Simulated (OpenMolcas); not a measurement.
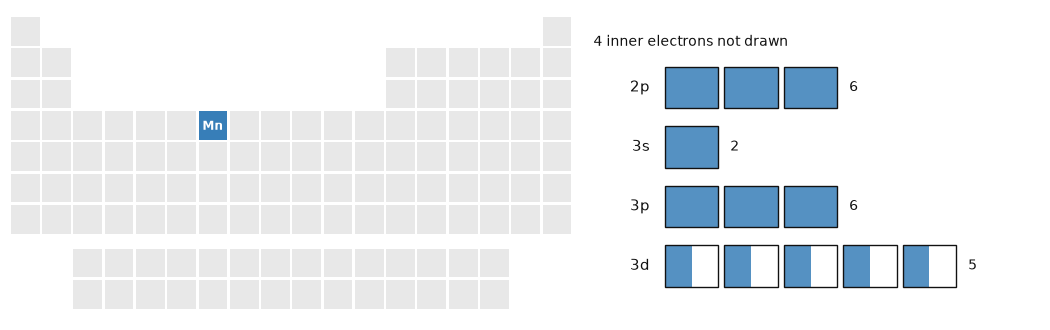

Left, the place of manganese in the periodic table; right, the outer shells of the leading configuration of the lowest level: a box for each of the 2l + 1 orbitals, shaded by the share of the shell that is filled, with the electron count at the right.

# Mn²⁺: multiconfigurational calculation (part 1 of 2)

System: Mn²⁺, among 8 point charges of −1.6 e at 2 Å, cube (Oh), whose field is part of the energies.
Method: state-averaged CASSCF, active space 5 electrons in the shell 3d, basis ANO-RCC-VDZP, DKH2 scalar Hamiltonian, spin-orbit coupling by RASSI with atomic mean-field integrals (OpenMolcas).

**The input**
```
&GATEWAY
Coord
1

Mn 0.0 0.0 0.0
Basis=ANO-RCC-VDZP
Group=XYZ
NoMove
AngMom=0.0 0.0 0.0
AMFI
XField
4 Angstrom 0
1.154701 1.154701 1.154701 -1.600000
1.154701 1.154701 -1.154701 -1.600000
1.154701 -1.154701 1.154701 -1.600000
1.154701 -1.154701 -1.154701 -1.600000
&SEWARD
&RASSCF
FileOrb=start.orb
Symmetry=1
Spin=6
nActEl=5 0 0
Inactive=3 6
Ras2=5 0
CIRoot=1 1 1
SDav=1
CIMx=300
Iter=120 100
PrWF=0.3
OrbListing=Nothing
MaxOrb=0
>>> COPY $Project.JobIph JOB001
&RASSCF
FileOrb=start.orb
Symmetry=1
Spin=4
nActEl=5 0 0
Inactive=3 6
Ras2=5 0
CIRoot=24 24 1
SDav=24
CIMx=300
Iter=120 100
PrWF=0.3
OrbListing=Nothing
MaxOrb=0
>>> COPY $Project.JobIph JOB002
&RASSCF
FileOrb=start.orb
Symmetry=1
Spin=2
nActEl=5 0 0
Inactive=3 6
Ras2=5 0
CIRoot=75 75 1
SDav=75
CIMx=300
Iter=120 100
PrWF=0.3
OrbListing=Nothing
MaxOrb=0
>>> COPY $Project.JobIph JOB003
&RASSI
NrOfJobIphs=3 1 24 75
1
1 2 3 4 5 6 7 8 9 10 11 12 13 14 15 16 17 18 19 20 21 22 23 24
1 2 3 4 5 6 7 8 9 10 11 12 13 14 15 16 17 18 19 20 21 22 23 24 25 26 27
28 29 30 31 32 33 34 35 36 37 38 39 40 41 42 43 44 45 46 47 48 49 50 51
52 53 54 55 56 57 58 59 60 61 62 63 64 65 66 67 68 69 70 71 72 73 74 75
IphNames
JOB001
JOB002
JOB003
EJob
SpinOrbit
DIPRint=1.0
SOCoupling=1000.0
Subsets=2
Property=9
'ANGMOM' 1 'ANGMOM' 2 'ANGMOM' 3 'MLTPL  1' 1 'MLTPL  1' 2 'MLTPL  1' 3
'AMFI' 1 'AMFI' 2 'AMFI' 3
SOProperty=3
'ANGMOM' 1 'ANGMOM' 2 'ANGMOM' 3
```

The file start.orb holds starting orbitals from an earlier step. A driver script formed the levels outside the program, from RASSI's spin-orbit matrix and the active-space energies, averaged over the components of each term or state.

Run as:
```bash
OMP_NUM_THREADS=1 MOLCAS_MEM=1689 MOLCAS_PROJECT=a pymolcas a.inp > a.log  # once for each step of the input, in one work folder
```

**Output (extracts)**
```
--- SEWARD ---
Basis set label: MN.ANO-RCC...5S4P2D1F.

      Electronic valence basis set:
      ------------------
      Associated Effective Charge  25.000000 au
      Associated Actual Charge     25.000000 au
      Nuclear Model: Point charge

      Shell  nPrim  nBasis  Cartesian Spherical Contaminant
         s      21       5        X
         p      15       4        X
         d      10       2                 X
         f       6       1                 X
                  Relativistic Douglas-Kroll-Hess integrals:
                    - DKH order of Hamiltonian: 2
                    - DKH order of Properties : 0
                  Atomic mean-field integrals
--- RASSCF ---
Wave function specifications:
      -----------------------------

      Number of closed shell electrons          18
      Number of electrons in active shells       5
      Max number of holes in RAS1 space          0
      Max nr of electrons in RAS3 space          0
      Number of inactive orbitals                9
      Number of active orbitals                  5
      Number of secondary orbitals              20
      Spin quantum number                      2.5
      State symmetry                             1
Orbital specifications:
      -----------------------

      Symmetry species                           1   2
                                                ag  au
      Frozen orbitals                            0   0
      Inactive orbitals                          3   6
      Active orbitals                            5   0
      RAS1 orbitals                              0   0
      RAS2 orbitals                              5   0
      RAS3 orbitals                              0   0
      Secondary orbitals                         7  13
      Deleted orbitals                           0   0
      Number of basis functions                 15  19
      Number of CSFs                             1
      Number of root(s) required                 1
      Iter CI   SX   CI       RASSCF       Energy    max ROT     max BLB   max BLB  Level Ln srch  Step   QN
          iter iter root      energy       change     param      element    value   shift minimum  type update
 Nr of preliminary CI iterations:   1
      Total energies have been shifted. Add                -1000.00 au
        1   1    5    1  -163.36091623    0.00E+00  -5.86E-02    4  11 1  1.04E-01*  0.53   0.00    SX    NO
        2   1    6    1  -163.37965275   -1.87E-02*  1.81E-02    6  12 2  8.09E-02*  0.63   0.00    SX    NO
        3   1    5    1  -163.38235546   -2.70E-03*  8.30E-03    4  11 1  1.46E-02*  0.59   0.00    SX    NO
        4   1    5    1  -163.38273204   -3.77E-04* -3.29E-03    4  10 2  9.33E-03*  0.61   0.00    SX    NO
        5   1    5    1  -163.38279287   -6.08E-05* -1.14E-03    7  14 1  2.28E-03*  0.60   0.90    QN   YES
        6   1    4    1  -163.38280457   -1.17E-05* -5.66E-04    5  12 1  6.82E-04*  0.60   1.50    LS   YES
        7   1    4    1  -163.38280602   -1.45E-06*  2.96E-04    6  13 1 -4.24E-04*  0.60   1.00    QN   YES
        8   1    4    1  -163.38280631   -2.90E-07*  6.83E-05    6  12 2 -8.59E-05   0.60   1.18    QN   YES
        9   1    3    1  -163.38280632   -1.76E-08*  6.72E-06    6  12 2 -3.50E-05   0.60   1.18    QN   YES
       10   1    3    1  -163.38280632   -8.99E-10   8.30E-07    6   9 2  3.96E-06   0.60   1.09    QN   YES
      Convergence after 10 iterations
       11   1    3    1  -163.38280632   -1.36E-11   8.30E-07    6   9 2  4.99E-07   0.60   1.09    QN   YES
      Natural orbitals and occupation numbers for root  1
      sym 1:   1.000000   1.000000   1.000000   1.000000   1.000000
::    RASSCF root number  1 Total energy:  -1163.38280632
--- RASSCF ---
Wave function specifications:
      -----------------------------

      Number of closed shell electrons          18
      Number of electrons in active shells       5
      Max number of holes in RAS1 space          0
      Max nr of electrons in RAS3 space          0
      Number of inactive orbitals                9
      Number of active orbitals                  5
      Number of secondary orbitals              20
      Spin quantum number                      1.5
      State symmetry                             1
Orbital specifications:
      -----------------------

      Symmetry species                           1   2
                                                ag  au
      Frozen orbitals                            0   0
      Inactive orbitals                          3   6
      Active orbitals                            5   0
      RAS1 orbitals                              0   0
      RAS2 orbitals                              5   0
      RAS3 orbitals                              0   0
      Secondary orbitals                         7  13
      Deleted orbitals                           0   0
      Number of basis functions                 15  19
      Number of CSFs                            24
      Number of root(s) required                24
      Iter CI   SX   CI       RASSCF       Energy    max ROT     max BLB   max BLB  Level Ln srch  Step   QN
          iter iter root      energy       change     param      element    value   shift minimum  type update
 Nr of preliminary CI iterations:   1
      Total energies have been shifted. Add                -1000.00 au
        1   1    3    0  -163.19871735    0.00E+00   1.35E-02    7  14 1 -2.38E-02*  0.60   0.00    SX    NO
        2   1    5    0  -163.20014125   -1.42E-03* -1.93E-03    6  10 2 -2.17E-02*  0.58   0.00    SX    NO
        3   1    4    0  -163.20030919   -1.68E-04* -1.68E-03    7  14 1 -2.95E-03*  0.58   0.00    SX    NO
        4   1    4    0  -163.20033028   -2.11E-05* -2.36E-04    6  10 2 -2.68E-03*  0.58   0.00    SX    NO
        5   1    4    0  -163.20033299   -2.71E-06* -1.76E-04    7  14 1 -3.82E-04*  0.58   0.84    QN   YES
        6   1    4    0  -163.20033339   -3.94E-07*  4.39E-05    8  15 1 -6.24E-05   0.58   1.19    QN   YES
        7   1    3    0  -163.20033340   -1.69E-08*  2.15E-06    6   7 2  8.81E-06   0.58   1.03    QN   YES
        8   1    3    0  -163.20033340   -7.50E-11  -7.32E-07    6   7 2  1.09E-06   0.58   1.17    QN   YES
      Convergence after  8 iterations
        9   1    3    0  -163.20033340   -7.05E-12  -7.32E-07    6  10 2  3.47E-07   0.58   1.17    QN   YES
      Natural orbitals and occupation numbers for root  1
      sym 1:   0.454009   0.698117   0.997023   1.551689   1.299162
      Natural orbitals and occupation numbers for root  2
      sym 1:   0.994627   0.706805   1.561987   0.447763   1.288817
      Natural orbitals and occupation numbers for root  3
      sym 1:   0.339886   1.673925   1.176345   0.827326   0.982519
::    RASSCF root number  1 Total energy:  -1163.25104366
::    RASSCF root number  2 Total energy:  -1163.25104366
::    RASSCF root number  3 Total energy:  -1163.25104366
::    RASSCF root number  4 Total energy:  -1163.24030449
::    RASSCF root number  5 Total energy:  -1163.24030449
::    RASSCF root number  6 Total energy:  -1163.24030449
::    RASSCF root number  7 Total energy:  -1163.23997774
::    RASSCF root number  8 Total energy:  -1163.23925348
::    RASSCF root number  9 Total energy:  -1163.23925348
::    RASSCF root number 10 Total energy:  -1163.20645916
::    RASSCF root number 11 Total energy:  -1163.20645916
::    RASSCF root number 12 Total energy:  -1163.20645916
::    RASSCF root number 13 Total energy:  -1163.20529924
::    RASSCF root number 14 Total energy:  -1163.20529924
::    RASSCF root number 15 Total energy:  -1163.20529924
::    RASSCF root number 16 Total energy:  -1163.20482007
::    RASSCF root number 17 Total energy:  -1163.20482007
::    RASSCF root number 18 Total energy:  -1163.14820201
::    RASSCF root number 19 Total energy:  -1163.13772226
::    RASSCF root number 20 Total energy:  -1163.13772226
::    RASSCF root number 21 Total energy:  -1163.13772226
::    RASSCF root number 22 Total energy:  -1163.13639612
::    RASSCF root number 23 Total energy:  -1163.13639612
::    RASSCF root number 24 Total energy:  -1163.13639612
--- RASSCF ---
Wave function specifications:
      -----------------------------

      Number of closed shell electrons          18
      Number of electrons in active shells       5
      Max number of holes in RAS1 space          0
      Max nr of electrons in RAS3 space          0
      Number of inactive orbitals                9
      Number of active orbitals                  5
      Number of secondary orbitals              20
      Spin quantum number                      0.5
      State symmetry                             1
Orbital specifications:
      -----------------------

      Symmetry species                           1   2
                                                ag  au
      Frozen orbitals                            0   0
      Inactive orbitals                          3   6
      Active orbitals                            5   0
      RAS1 orbitals                              0   0
      RAS2 orbitals                              5   0
      RAS3 orbitals                              0   0
      Secondary orbitals                         7  13
      Deleted orbitals                           0   0
      Number of basis functions                 15  19
      Number of CSFs                            75
      Number of root(s) required                75
      Iter CI   SX   CI       RASSCF       Energy    max ROT     max BLB   max BLB  Level Ln srch  Step   QN
          iter iter root      energy       change     param      element    value   shift minimum  type update
 Nr of preliminary CI iterations:   1
      Total energies have been shifted. Add                -1000.00 au
        1   1    3    0  -163.09181036    0.00E+00  -7.70E-03    4  11 1 -1.35E-02*  0.58   0.00    SX    NO
        2   1    5    0  -163.09230847   -4.98E-04*  1.17E-03    6  10 2 -1.31E-02*  0.57   0.00    SX    NO
        3   1    5    0  -163.09236869   -6.02E-05* -1.00E-03    4  11 1 -1.76E-03*  0.57   0.00    SX    NO
        4   1    4    0  -163.09237653   -7.84E-06* -1.58E-04    6  10 2 -1.69E-03*  0.57   0.00    SX    NO
        5   1    4    0  -163.09237759   -1.06E-06* -1.03E-04    6  10 2  2.76E-04*  0.57   0.80    QN   YES
        6   1    4    0  -163.09237776   -1.66E-07* -2.37E-05    6   7 2  4.22E-05   0.57   1.15    QN   YES
        7   1    3    0  -163.09237776   -6.59E-09  -1.62E-06    6  10 2 -9.20E-06   0.57   1.08    QN   YES
      Convergence after  7 iterations
        8   1    3    0  -163.09237776   -8.39E-11  -1.62E-06    6   7 2  8.26E-07   0.57   1.08    QN   YES
      Natural orbitals and occupation numbers for root  1
      sym 1:   0.266782   0.281268   0.961452   1.780869   1.709629
      Natural orbitals and occupation numbers for root  2
      sym 1:   0.292610   1.691142   1.788042   0.283221   0.944985
      Natural orbitals and occupation numbers for root  3
      sym 1:   0.276027   1.781896   1.710245   0.964816   0.267016
::    RASSCF root number  1 Total energy:  -1163.19488606
::    RASSCF root number  2 Total energy:  -1163.19488606
::    RASSCF root number  3 Total energy:  -1163.19488606
::    RASSCF root number  4 Total energy:  -1163.18691844
::    RASSCF root number  5 Total energy:  -1163.18691844
::    RASSCF root number  6 Total energy:  -1163.18691844
::    RASSCF root number  7 Total energy:  -1163.18627981
::    RASSCF root number  8 Total energy:  -1163.18231845
::    RASSCF root number  9 Total energy:  -1163.18231845
::    RASSCF root number 10 Total energy:  -1163.18231845
::    RASSCF root number 11 Total energy:  -1163.17949104
::    RASSCF root number 12 Total energy:  -1163.17949104
::    RASSCF root number 13 Total energy:  -1163.17948067
::    RASSCF root number 14 Total energy:  -1163.16379965
::    RASSCF root number 15 Total energy:  -1163.16379965
::    RASSCF root number 16 Total energy:  -1163.16379965
::    RASSCF root number 17 Total energy:  -1163.15576857
::    RASSCF root number 18 Total energy:  -1163.15576857
::    RASSCF root number 19 Total energy:  -1163.14965825
::    RASSCF root number 20 Total energy:  -1163.14965825
::    RASSCF root number 21 Total energy:  -1163.14965825
::    RASSCF root number 22 Total energy:  -1163.14143496
::    RASSCF root number 23 Total energy:  -1163.14143496
::    RASSCF root number 24 Total energy:  -1163.14143496
::    RASSCF root number 25 Total energy:  -1163.13860046
::    RASSCF root number 26 Total energy:  -1163.13437912
::    RASSCF root number 27 Total energy:  -1163.13437912
::    RASSCF root number 28 Total energy:  -1163.13437912
::    RASSCF root number 29 Total energy:  -1163.13141902
::    RASSCF root number 30 Total energy:  -1163.13141902
```

(Continued in part 2.) Outcome of the run: converged.

Time and hardware: the OpenMolcas run behind this needed 16 s on one thread (processor not recorded).
